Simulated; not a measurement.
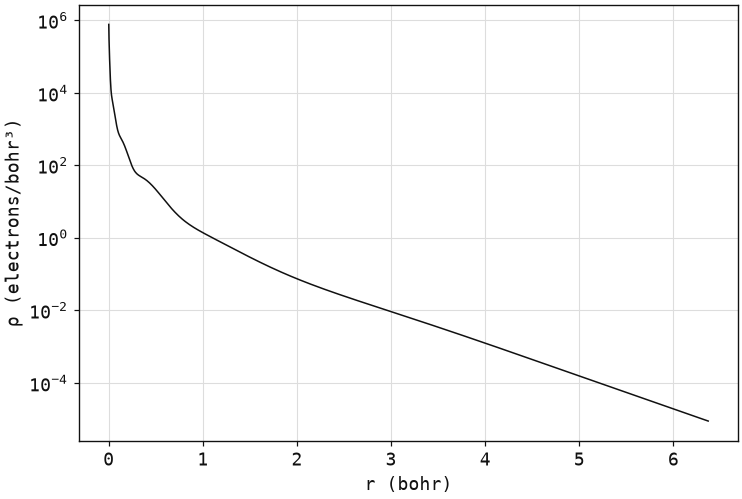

The Re⁺ ion; electrons: [Xe] 4f14 5d5 6s1 (high spin). Level of theory: scalar-relativistic Kohn-Sham, TASK exchange with Perdew-Wang LDA correlation, spin-polarised, spherical densities, finite nucleus. Computed with the in-house radial solver.

The plot shows the electron density ρ(r) on a logarithmic scale.

> What does the plot show?

The density falls from 780000 electrons/bohr³ at the inner end (r = 0.00067 bohr) to 0.001 at r = 4.11 bohr, a common measure of the size of an atom or ion. The highest occupied orbital, 6s up (⟨r⟩ = 2.70 bohr, −14.5 eV), is also the most diffuse and sets the fall-off far out: over the last part drawn ln ρ falls by 2.1 per bohr, against 2√(−2ε) = 2.1 for the pure exponential. The steps in the slope mark the shells; the radial density has its minima at 0.023, 0.10 and 0.29 bohr.

The run behind this needed 0.55 s (wall time) on one thread of Intel Xeon Platinum 8259CL. The host was shared, so the time is rough.
